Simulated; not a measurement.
# YSe: a tetragonal deformation path, part 2 of 2

Aim: for YSe, look for other minima along a tetragonal path.

DFT PBEsol, scalar-relativistic, plane waves, PAW. The steps go on from the part before.

## Step 12: ρ = 0.650

File input.yaml:

```yaml
crystal:
  lattice:
    - [0.0, 3.3189450606, 2.1573142894]
    - [3.3189450606, 0.0, 2.1573142894]
    - [3.3189450606, 3.3189450606, 0.0]
  atoms:
    - { symbol: "Y", position: [0.0, 0.0, 0.0] }
    - { symbol: Se, position: [0.5, 0.5, 0.5] }
basis:
  ecutwfc: 420
kpoints:
  mp_grid: { grid: [16, 16, 16] }
hamiltonian:
  xc: pbesol
scf:
  occupations: { method: gaussian, width: 0.15 }
output:
  forces: true
  stress: true
  eigenvalues: true
```

Command:

```console
$ dft run input.yaml --threads 1 --pin off --max-ram 2560MiB --backend cpu --events-out ev --progress --plain --runs-dir out
```

What it wrote (excerpt; [...] marks lines left out):

```text
[...]
SCF converged after 7 iterations
Free energy (F): -9217.042487 eV
[...]
E sigma→0 (E₀):  -9217.034550 eV
Entropy (-TS):   -0.015874 eV (-7.937 meV/atom)
Fermi energy:    12.140854 eV
[...]
--- Forces (eV/Å), atoms counted from 1 ---
  atom   1  Y      0.00000000     0.00000000     0.00000000
  atom   2  Se     0.00000000     0.00000000     0.00000000
[...]
--- Stress (GPa, compression-positive) ---
      -10.237264       0.000000       0.000000
        0.000000     -10.237264       0.000000
        0.000000       0.000000     172.259124
  P = ⅓ Tr σ = 50.5949 GPa (505.949 kbar)
--- Band table (eV; the first three rows and the last of 349) ---
  k-point 0: bands = ["-36.8925", "-36.7950", "-36.7950", "-36.7547", "-36.7516", "-30.6112", "-11.8734", "-10.5934", "-10.5934", "-3.1896", "8.9991", "8.9991", "9.7412", "11.5749", "11.5749", "11.8772", "12.4983", "14.9209"]
[...]
```

Wall time 18 s (1 thread of AMD EPYC 7R43 (Zen 3), shared host); peak memory 0.57 GiB.

## Step 13: ρ = 1.500

input.yaml, as its differences from that of step 12:

```diff
@@ -2,5 +2,5 @@
   lattice:
-    - [0.0, 3.3189450606, 2.1573142894]
-    - [3.3189450606, 0.0, 2.1573142894]
-    - [3.3189450606, 3.3189450606, 0.0]
+    - [0.0, 2.5115438361, 3.7673157542]
+    - [2.5115438361, 0.0, 3.7673157542]
+    - [2.5115438361, 2.5115438361, 0.0]
   atoms:
```

Command:

```console
$ dft run input.yaml --threads 1 --pin off --max-ram 2560MiB --backend cpu --events-out ev --progress --plain --runs-dir out
```

What it wrote (excerpt; [...] marks lines left out):

```text
[...]
SCF converged after 7 iterations
Free energy (F): -9221.015332 eV
[...]
E sigma→0 (E₀):  -9221.010665 eV
Entropy (-TS):   -0.009333 eV (-4.667 meV/atom)
Fermi energy:    12.162491 eV
[...]
--- Forces (eV/Å), atoms counted from 1 ---
  atom   1  Y     -0.00000000     0.00000000     0.00000000
  atom   2  Se     0.00000000     0.00000000    -0.00000000
[...]
--- Stress (GPa, compression-positive) ---
       42.925278       0.000000       0.000000
        0.000000      42.925278       0.000000
        0.000000       0.000000      -7.669655
  P = ⅓ Tr σ = 26.0603 GPa (260.603 kbar)
--- Band table (eV; the first three rows and the last of 349) ---
  k-point 0: bands = ["-36.6157", "-36.5908", "-36.5908", "-36.5789", "-36.5492", "-30.6713", "-10.8175", "-10.8175", "-10.7951", "-3.1191", "8.6895", "9.9520", "9.9520", "10.2136", "10.2884", "13.7210", "13.7210", "13.7252"]
[...]
```

It took 19 s on 1 thread of AMD EPYC 7R43 (Zen 3), shared host; peak memory 0.57 GiB.

## Step 14: Point ρ = 0.960

input.yaml, as its differences from that of step 13:

```diff
@@ -2,5 +2,5 @@
   lattice:
-    - [0.0, 2.5115438361, 3.7673157542]
-    - [2.5115438361, 0.0, 3.7673157542]
-    - [2.5115438361, 2.5115438361, 0.0]
+    - [0.0, 2.9143884562, 2.797812918]
+    - [2.9143884562, 0.0, 2.797812918]
+    - [2.9143884562, 2.9143884562, 0.0]
   atoms:
```

Command:

```console
$ dft run input.yaml --threads 1 --pin off --max-ram 2560MiB --backend cpu --events-out ev --progress --plain --runs-dir out
```

What it wrote (excerpt; [...] marks lines left out):

```text
[...]
SCF converged after 6 iterations
Free energy (F): -9222.965010 eV
[...]
E sigma→0 (E₀):  -9222.959604 eV
Entropy (-TS):   -0.010813 eV (-5.406 meV/atom)
Fermi energy:    12.581537 eV
[...]
--- Forces (eV/Å), atoms counted from 1 ---
  atom   1  Y     -0.00000000     0.00000000     0.00000000
  atom   2  Se     0.00000000    -0.00000000    -0.00000000
[...]
--- Stress (GPa, compression-positive) ---
       -4.664085       0.000000      -0.000000
        0.000000      -4.664085      -0.000000
       -0.000000      -0.000000       2.824523
  P = ⅓ Tr σ = -2.1679 GPa (-21.679 kbar)
--- Band table (eV; the first three rows and the last of 349) ---
  k-point 0: bands = ["-36.4790", "-36.4688", "-36.4682", "-36.4588", "-36.4588", "-30.9741", "-10.9730", "-10.9665", "-10.9665", "-2.5612", "9.5450", "9.5450", "9.6402", "12.2538", "12.2538", "12.5940", "12.8139", "13.0345"]
[...]
```

It took 14 s on 1 thread of AMD EPYC 7R43 (Zen 3), shared host; peak memory 0.57 GiB.

## Step 15: ρ = 1.050

input.yaml, as its differences from that of step 14:

```diff
@@ -2,5 +2,5 @@
   lattice:
-    - [0.0, 2.9143884562, 2.797812918]
-    - [2.9143884562, 0.0, 2.797812918]
-    - [2.9143884562, 2.9143884562, 0.0]
+    - [0.0, 2.8286209221, 2.9700519682]
+    - [2.8286209221, 0.0, 2.9700519682]
+    - [2.8286209221, 2.8286209221, 0.0]
   atoms:
```

Command:

```console
$ dft run input.yaml --threads 1 --pin off --max-ram 2560MiB --backend cpu --events-out ev --progress --plain --runs-dir out
```

What it wrote (excerpt; [...] marks lines left out):

```text
[...]
SCF converged after 6 iterations
Free energy (F): -9222.956231 eV
[...]
E sigma→0 (E₀):  -9222.950368 eV
Entropy (-TS):   -0.011726 eV (-5.863 meV/atom)
Fermi energy:    12.583818 eV
[...]
--- Forces (eV/Å), atoms counted from 1 ---
  atom   1  Y     -0.00000000     0.00000000     0.00000000
  atom   2  Se     0.00000000     0.00000000     0.00000000
[...]
--- Stress (GPa, compression-positive) ---
        0.534394       0.000000       0.000000
        0.000000       0.534394       0.000000
        0.000000       0.000000      -7.148111
  P = ⅓ Tr σ = -2.0264 GPa (-20.264 kbar)
--- Band table (eV; the first three rows and the last of 349) ---
  k-point 0: bands = ["-36.4796", "-36.4669", "-36.4656", "-36.4656", "-36.4540", "-30.9718", "-10.9695", "-10.9659", "-10.9659", "-2.5634", "9.5107", "9.6099", "9.6099", "12.0964", "12.5050", "12.5050", "12.6463", "13.2507"]
[...]
```

Wall time 16 s (1 thread of AMD EPYC 7R43 (Zen 3), shared host); peak memory 0.57 GiB.

## Step 16: Results of the scan

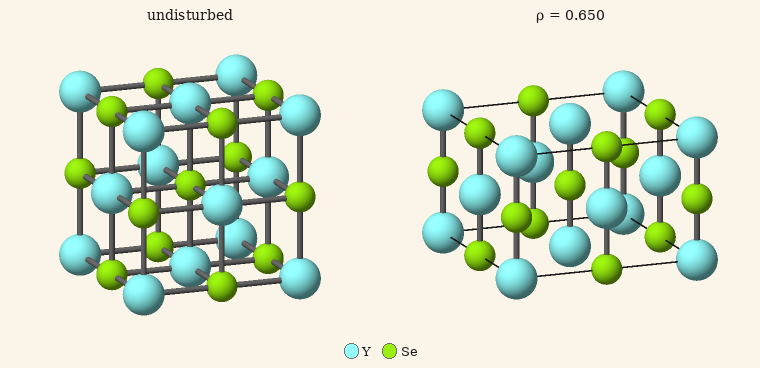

The undisturbed cell and the costliest point of the scan, at one scale, with neighbouring cells.

The scan, with free energies counted from the undisturbed cell:

```tsv
ρ	ΔE (meV/atom)	pressure (GPa)	space group
0.650	2976.0	50.6	I4/mmm
0.707	1690.4	32.2	I4/mmm
0.780	739.2	14.4	I4/mmm
0.850	277.4	4.3	I4/mmm
0.920	65.4	-0.9	I4/mmm
0.960	14.7	-2.2	I4/mmm
1.000	0.0	-2.5	Fm-3m
1.050	19.1	-2.0	I4/mmm
1.100	67.6	-0.5	I4/mmm
1.200	218.5	4.2	I4/mmm
1.300	424.4	10.5	I4/mmm
1.414	721.9	19.0	I4/mmm
1.500	989.5	26.1	I4/mmm
```

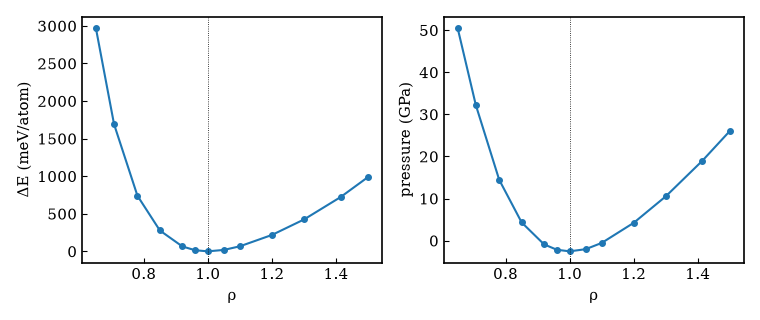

ΔE and pressure along the scan.

## Step 17: Summary of results

The summary covers parts 1 to 2.

| quantity | value |
| --- | --- |
| highest point | 2976.0 meV/atom at ρ = 0.650 |

**Reading.** The undisturbed cell stays the lowest of the sampled points. No further minimum shows among the sampled points. Spin polarisation is off in the runs that give these values; a magnetic solution could lie lower.
